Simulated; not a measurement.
**CH₉NSi₂: molecular dynamics (part 1 of 3)**

CH₉NSi₂, computed with RKS PBE-d4/def2-SVP.

The geometry comes from this level: PBE0-D4/def2-TZVP.

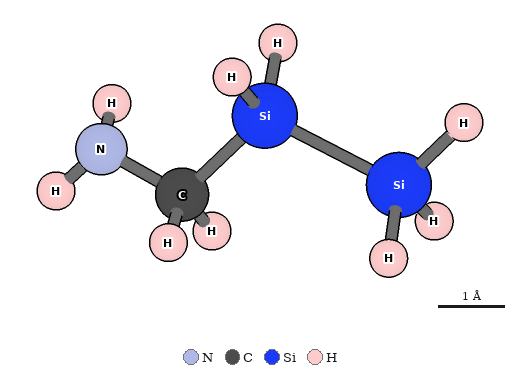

The structure as given in the input (ball-and-stick view, seen at a tilt). Bond lengths as drawn: C–H 1.10 Å, C–N 1.46 Å, C–Si 1.89 Å, H–N 1.01 Å, H–Si 1.49 Å and Si–Si 2.34 Å.

**The input**
```yaml
crystal:
  periodic: [false, false, false]
  atoms:
    - {symbol: N, position_ang: [-1.423005, 0.849225, 1.793087]}
    - {symbol: C, position_ang: [-1.101093, 0.326596, 0.471317]}
    - {symbol: Si, position_ang: [0.712498, -0.195431, 0.392020]}
    - {symbol: Si, position_ang: [1.298900, -0.864265, -1.774066]}
    - {symbol: H, position_ang: [-2.398348, 1.113931, 1.855461]}
    - {symbol: H, position_ang: [-0.875914, 1.675394, 1.998137]}
    - {symbol: H, position_ang: [-1.317634, 1.011218, -0.364644]}
    - {symbol: H, position_ang: [-1.698894, -0.573712, 0.292243]}
    - {symbol: H, position_ang: [0.977058, -1.301282, 1.351809]}
    - {symbol: H, position_ang: [1.565181, 0.965332, 0.785124]}
    - {symbol: H, position_ang: [0.464258, -2.017948, -2.210484]}
    - {symbol: H, position_ang: [2.728704, -1.272338, -1.833696]}
    - {symbol: H, position_ang: [1.088691, 0.248379, -2.741508]}
basis:
  gaussian: {orbitals: def2-SVP}
hamiltonian: {xc: {name: PBE}, dispersion: d4}
md: {timestep: 0.5 fs, n_steps: 30, ensemble: nvt_nose_hoover, temperature: 300, initial_velocities: maxwell_boltzmann, seed: 702}
```

Run on 4 threads of Arm Neoverse V2, 23 GiB of memory available, shared host.

Launched with:
```bash
dft run in.yaml --threads 4 --pin off --events-out ev --progress --plain --max-ram 10444MiB
```

**The program's output**
```
Functional definition: PBE
  name "PBE"
  cite "Perdew, Burke & Ernzerhof, Phys. Rev. Lett. 77, 3865 (1996) doi:10.1103/PhysRevLett.77.3865"
  parent pbe
  parameter kappa = 0.804
  parameter beta = 0.06672455060314922
  exchange = pbe_x(kappa = kappa, mu = beta*pi^2/3)
  correlation = pbe_c(beta = beta)
1244 factors; their error is unknown
mean field evaluation 1: about -18401.0302 eV, gradient 6.0e1 eV
mean field evaluation 2: about -18328.7458 eV, gradient 1.4e2 eV
mean field evaluation 4: about -18409.3957 eV, gradient 9.8e0 eV
mean field evaluation 8: about -18409.6797 eV, gradient 1.9e-1 eV
mean field evaluation 16: about -18409.5841 eV, gradient 2.4e-3 eV
mean field -18409.58409402 eV, -676.5397369908 hartree, gradient 1.5e-5 eV, S^2 0.000000; 0 other end points of the search recorded, 0 dependent functions left out
the calculation of the forces begins
reference -18409.58413505 eV, -676.5397384988 hartree; 25, 25 occupied and 84, 84 virtual orbitals, 1244 factors
md step     0: t =     0.00 fs  T =   300.0 K  F+E_penalty+E_count = -18409.84377237 eV  E_kin = 0.426558 eV  conserved = -18409.41721438 eV  (29 SCF iters)
these checks for a lower state are left out or cut short: starts, cluster_reference, orbital_swaps, neighbouring_geometries, increment
1244 factors; their error is unknown
mean field -18409.58023326 eV, -676.5395951108 hartree, gradient 1.1e-5 eV, S^2 0.000000; 0 other end points of the search recorded, 0 dependent functions left out
the calculation of the forces begins
reference -18409.58027430 eV, -676.5395966187 hartree; 25, 25 occupied and 84, 84 virtual orbitals, 1244 factors
md step     1: t =     0.50 fs  T =   297.4 K  F+E_penalty+E_count = -18409.84000347 eV  E_kin = 0.422888 eV  conserved = -18409.41711556 eV  (28 SCF iters, 3 dispersion substeps)
[... from here on the SCF iterations and repeated set-up lines of each step are left out, up to the last step ...]
md step     2: t =     1.00 fs  T =   290.1 K  F+E_penalty+E_count = -18409.82943498 eV  E_kin = 0.412526 eV  conserved = -18409.41690884 eV  (28 SCF iters, 3 dispersion substeps)
md step     3: t =     1.50 fs  T =   280.3 K  F+E_penalty+E_count = -18409.81523669 eV  E_kin = 0.398563 eV  conserved = -18409.41667508 eV  (28 SCF iters, 3 dispersion substeps)
md step     4: t =     2.00 fs  T =   270.4 K  F+E_penalty+E_count = -18409.80096558 eV  E_kin = 0.384459 eV  conserved = -18409.41650986 eV  (28 SCF iters, 3 dispersion substeps)
md step     5: t =     2.50 fs  T =   262.1 K  F+E_penalty+E_count = -18409.78914521 eV  E_kin = 0.372686 eV  conserved = -18409.41646662 eV  (28 SCF iters, 3 dispersion substeps)
md step     6: t =     3.00 fs  T =   256.0 K  F+E_penalty+E_count = -18409.78045983 eV  E_kin = 0.363944 eV  conserved = -18409.41652882 eV  (29 SCF iters, 3 dispersion substeps)
md step     7: t =     3.50 fs  T =   251.3 K  F+E_penalty+E_count = -18409.77396959 eV  E_kin = 0.357361 eV  conserved = -18409.41663112 eV  (28 SCF iters, 3 dispersion substeps)
md step     8: t =     4.00 fs  T =   247.1 K  F+E_penalty+E_count = -18409.76805915 eV  E_kin = 0.351384 eV  conserved = -18409.41670830 eV  (28 SCF iters, 3 dispersion substeps)
md step     9: t =     4.50 fs  T =   242.5 K  F+E_penalty+E_count = -18409.76142800 eV  E_kin = 0.344747 eV  conserved = -18409.41672887 eV  (28 SCF iters, 3 dispersion substeps)
md step    10: t =     5.00 fs  T =   237.0 K  F+E_penalty+E_count = -18409.75360227 eV  E_kin = 0.336969 eV  conserved = -18409.41669864 eV  (28 SCF iters, 3 dispersion substeps)
md step    11: t =     5.50 fs  T =   230.9 K  F+E_penalty+E_count = -18409.74489616 eV  E_kin = 0.328340 eV  conserved = -18409.41664193 eV  (29 SCF iters, 3 dispersion substeps)
md step    12: t =     6.00 fs  T =   224.8 K  F+E_penalty+E_count = -18409.73608383 eV  E_kin = 0.319612 eV  conserved = -18409.41658059 eV  (29 SCF iters, 3 dispersion substeps)
md step    13: t =     6.50 fs  T =   219.2 K  F+E_penalty+E_count = -18409.72807805 eV  E_kin = 0.311689 eV  conserved = -18409.41652494 eV  (29 SCF iters, 3 dispersion substeps)
md step    14: t =     7.00 fs  T =   214.8 K  F+E_penalty+E_count = -18409.72174781 eV  E_kin = 0.305433 eV  conserved = -18409.41648075 eV  (30 SCF iters, 3 dispersion substeps)
md step    15: t =     7.50 fs  T =   212.1 K  F+E_penalty+E_count = -18409.71780867 eV  E_kin = 0.301552 eV  conserved = -18409.41645703 eV  (28 SCF iters, 3 dispersion substeps)
md step    16: t =     8.00 fs  T =   211.3 K  F+E_penalty+E_count = -18409.71665968 eV  E_kin = 0.300427 eV  conserved = -18409.41647102 eV  (28 SCF iters, 3 dispersion substeps)
md step    17: t =     8.50 fs  T =   212.3 K  F+E_penalty+E_count = -18409.71810937 eV  E_kin = 0.301849 eV  conserved = -18409.41654180 eV  (29 SCF iters, 3 dispersion substeps)
md step    18: t =     9.00 fs  T =   214.3 K  F+E_penalty+E_count = -18409.72109768 eV  E_kin = 0.304754 eV  conserved = -18409.41667327 eV  (28 SCF iters, 3 dispersion substeps)
md step    19: t =     9.50 fs  T =   216.0 K  F+E_penalty+E_count = -18409.72364078 eV  E_kin = 0.307178 eV  conserved = -18409.41684463 eV  (29 SCF iters, 3 dispersion substeps)
md step    20: t =    10.00 fs  T =   215.6 K  F+E_penalty+E_count = -18409.72316320 eV  E_kin = 0.306591 eV  conserved = -18409.41701134 eV  (29 SCF iters, 3 dispersion substeps)
md step    21: t =    10.50 fs  T =   211.4 K  F+E_penalty+E_count = -18409.71720578 eV  E_kin = 0.300591 eV  conserved = -18409.41711376 eV  (29 SCF iters, 3 dispersion substeps)
md step    22: t =    11.00 fs  T =   202.4 K  F+E_penalty+E_count = -18409.70433520 eV  E_kin = 0.287797 eV  conserved = -18409.41710104 eV  (29 SCF iters, 3 dispersion substeps)
md step    23: t =    11.50 fs  T =   188.9 K  F+E_penalty+E_count = -18409.68494777 eV  E_kin = 0.268629 eV  conserved = -18409.41694543 eV  (28 SCF iters, 3 dispersion substeps)
md step    24: t =    12.00 fs  T =   172.8 K  F+E_penalty+E_count = -18409.66167417 eV  E_kin = 0.245703 eV  conserved = -18409.41666195 eV  (29 SCF iters, 3 dispersion substeps)
md step    25: t =    12.50 fs  T =   157.2 K  F+E_penalty+E_count = -18409.63909628 eV  E_kin = 0.223530 eV  conserved = -18409.41632045 eV  (30 SCF iters, 3 dispersion substeps)
md step    26: t =    13.00 fs  T =   145.9 K  F+E_penalty+E_count = -18409.62262408 eV  E_kin = 0.207406 eV  conserved = -18409.41603625 eV  (30 SCF iters, 3 dispersion substeps)
md step    27: t =    13.50 fs  T =   141.8 K  F+E_penalty+E_count = -18409.61670225 eV  E_kin = 0.201656 eV  conserved = -18409.41592943 eV  (29 SCF iters, 3 dispersion substeps)
md step    28: t =    14.00 fs  T =   146.2 K  F+E_penalty+E_count = -18409.62297400 eV  E_kin = 0.207864 eV  conserved = -18409.41606490 eV  (30 SCF iters, 3 dispersion substeps)
md step    29: t =    14.50 fs  T =   157.5 K  F+E_penalty+E_count = -18409.63930450 eV  E_kin = 0.223931 eV  conserved = -18409.41640931 eV  (30 SCF iters, 3 dispersion substeps)
these checks for a lower state are left out or cut short: starts, cluster_reference, orbital_swaps, neighbouring_geometries, increment
1244 factors; their error is unknown
mean field -18409.39720029 eV, -676.5328687729 hartree, gradient 1.4e-5 eV, S^2 0.000000; 0 other end points of the search recorded, 0 dependent functions left out
the calculation of the forces begins
reference -18409.39724060 eV, -676.5328702545 hartree; 25, 25 occupied and 84, 84 virtual orbitals, 1244 factors
1244 factors; their error is unknown
mean field evaluation 256: about -18407.6354 eV, gradient 2.4e1 eV
mean field -18409.39720029 eV, -676.5328687729 hartree, gradient 2.4e-5 eV, S^2 0.000000; 1 other end points of the search recorded, 0 dependent functions left out
the calculation of the forces begins
reference -18409.39724060 eV, -676.5328702545 hartree; 25, 25 occupied and 84, 84 virtual orbitals, 1244 factors
md step    30: t =    15.00 fs  T =   172.0 K  F+E_penalty+E_count = -18409.66028878 eV  E_kin = 0.244575 eV  conserved = -18409.41684168 eV  (28 SCF iters, 3 dispersion substeps)
```

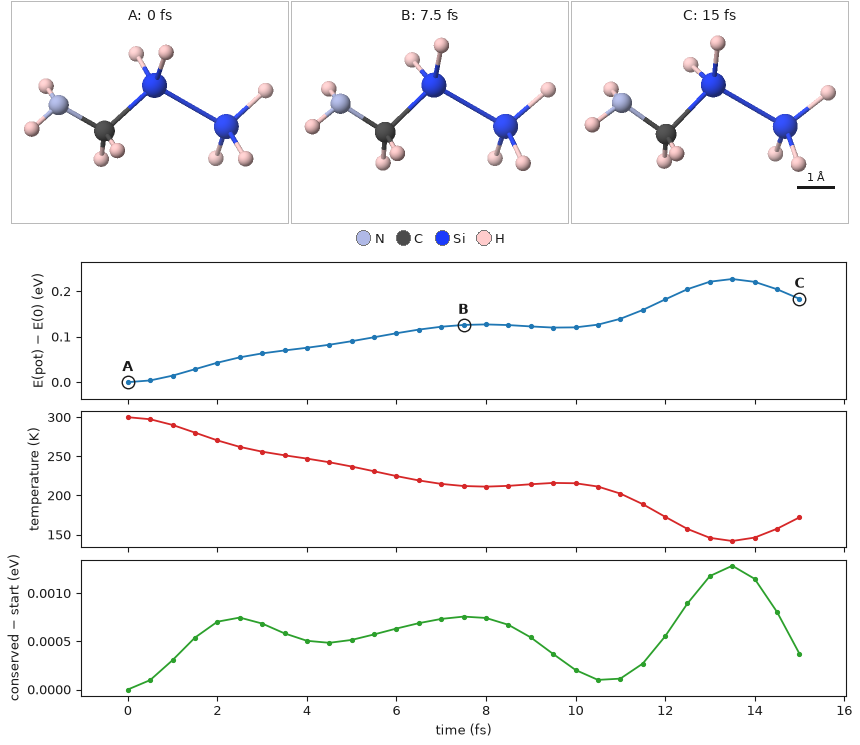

Frames of the molecular dynamics (ball-and-stick, seen at a tilt) above the curves, on which the letters mark them. The trajectory kept here has 31 frames over 15 fs. The temperature starts at 300 K, ranges from 142 to 300 K and averages 186 K over the second half. The potential energy ends 0.183 eV above its first value. The conserved quantity stays within 0.0013 eV. After an unweighted best fit of the last frame on the first, the root-mean-square displacement is 0.19 Å.

```
Total energy: -18409.66032910 eV, -676.5425385784 hartree
Atom 0 at    -1.306759     0.836198     1.759135 Å, force    -0.589201     0.872972    -0.226416 eV/Å
Atom 1 at    -1.154268     0.273839     0.398068 Å, force     0.476503    -0.956112     1.468698 eV/Å
Atom 2 at     0.687622    -0.210976     0.435134 Å, force    -0.015723     0.580432    -0.936269 eV/Å
Atom 3 at     1.294100    -0.835204    -1.763149 Å, force    -0.004706    -0.017818     0.592918 eV/Å
Atom 4 at    -2.301435     1.111093     1.920779 Å, force     0.492784    -0.092484    -0.006075 eV/Å
Atom 5 at    -0.769570     1.736108     1.781285 Å, force    -0.415160    -0.573868     0.115618 eV/Å
Atom 6 at    -1.315168     0.945236    -0.436843 Å, force    -0.326338     0.670942    -0.865868 eV/Å
Atom 7 at    -1.808508    -0.618659     0.270037 Å, force     0.060169     0.127076     0.030375 eV/Å
Atom 8 at     1.101498    -1.052903     1.578993 Å, force     0.003392    -0.406157     0.175773 eV/Å
Atom 9 at     1.329041     1.138140     0.622555 Å, force     0.204032     0.067500     0.132697 eV/Å
Atom 10 at     0.305773    -1.804383    -2.260874 Å, force    -0.462889    -0.490850    -0.241319 eV/Å
Atom 11 at     2.614801    -1.502048    -1.816664 Å, force     0.470999    -0.088090    -0.127245 eV/Å
Atom 12 at     1.221793     0.329447    -2.687668 Å, force     0.106138     0.306458    -0.112887 eV/Å
Dipole moment:    -0.277642     0.214851    -0.013424 e Å
```

**Trajectory as extended XYZ (Å, eV, eV/Å), 31 frames, from step=0 to step=30**
```
13
Properties=species:S:1:pos:R:3:forces:R:3 step=0 time_fs=0.0 energy=-18409.84377 temperature=300.0
N    -1.4230    0.8492    1.7931    0.2855  -0.7123   0.0967
C    -1.1011    0.3266    0.4713    0.0380   0.2644   0.4744
Si    0.7125   -0.1954    0.3920    0.0587  -0.1057  -0.1547
Si    1.2989   -0.8643   -1.7741   -0.0340   0.0603   0.1771
H    -2.3983    1.1139    1.8555   -0.6038   0.1831   0.0500
H    -0.8759    1.6754    1.9981    0.3086   0.5633   0.1087
H    -1.3176    1.0112   -0.3646   -0.0899   0.3140  -0.5590
H    -1.6989   -0.5737    0.2922   -0.2810  -0.4727  -0.1528
H     0.9771   -1.3013    1.3518    0.0655  -0.2343   0.2042
H     1.5652    0.9653    0.7851    0.1686   0.2382   0.0754
H     0.4643   -2.0179   -2.2105   -0.1812  -0.2477  -0.0914
H     2.7287   -1.2723   -1.8337    0.3094  -0.0900  -0.0189
H     1.0887    0.2484   -2.7415   -0.0444   0.2395  -0.2096
13
Properties=species:S:1:pos:R:3:forces:R:3 step=1 time_fs=0.5 energy=-18409.84000 temperature=297.4
N    -1.4183    0.8480    1.7916    0.0318  -0.5968   0.1409
C    -1.1023    0.3256    0.4686    0.1226   0.0093   0.7273
Si    0.7114   -0.1959    0.3936    0.0051  -0.2139  -0.1725
Si    1.2990   -0.8625   -1.7735   -0.1423  -0.1795   0.0906
H    -2.3987    1.1169    1.8568   -0.3556   0.1120   0.0332
H    -0.8724    1.6779    1.9876    0.2972   0.5514   0.1124
H    -1.3178    1.0007   -0.3596   -0.1548   0.5835  -0.8448
H    -1.7028   -0.5712    0.2887   -0.2947  -0.5240  -0.1349
H     0.9833   -1.2937    1.3649    0.0516  -0.2002   0.1602
H     1.5516    0.9689    0.7763    0.2430   0.3293   0.1086
H     0.4490   -2.0233   -2.2180   -0.0205  -0.0293  -0.0057
H     2.7288   -1.2854   -1.8297    0.2394  -0.0595  -0.0302
H     1.0886    0.2514   -2.7421   -0.0227   0.2178  -0.1851
13
Properties=species:S:1:pos:R:3:forces:R:3 step=2 time_fs=1.0 energy=-18409.82943 temperature=290.1
N    -1.4137    0.8466    1.7902   -0.2076  -0.4153   0.1991
C    -1.1034    0.3247    0.4660    0.1699  -0.2460   0.9282
Si    0.7103   -0.1965    0.3952   -0.0351  -0.3170  -0.1766
Si    1.2991   -0.8607   -1.7729   -0.2333  -0.3982   0.0008
H    -2.3999    1.1200    1.8583   -0.0807   0.0341   0.0131
H    -0.8682    1.6816    1.9773    0.2443   0.4781   0.1018
H    -1.3183    0.9915   -0.3567   -0.2083   0.8110  -1.0827
H    -1.7074   -0.5699    0.2849   -0.2816  -0.5318  -0.1088
H     0.9897   -1.2866    1.3783    0.0352  -0.1570   0.1075
H     1.5386    0.9733    0.7678    0.3060   0.4068   0.1361
H     0.4336   -2.0287   -2.2256    0.1320   0.1732   0.0754
H     2.7295   -1.2986   -1.8258    0.1589  -0.0245  -0.0410
H     1.0885    0.2550   -2.7431    0.0003   0.1867  -0.1528
```

The run behind this (13 atoms in its input) took 34 s (wall time) on 4 threads of Arm Neoverse V2. The machine was shared, and the program was a development build.
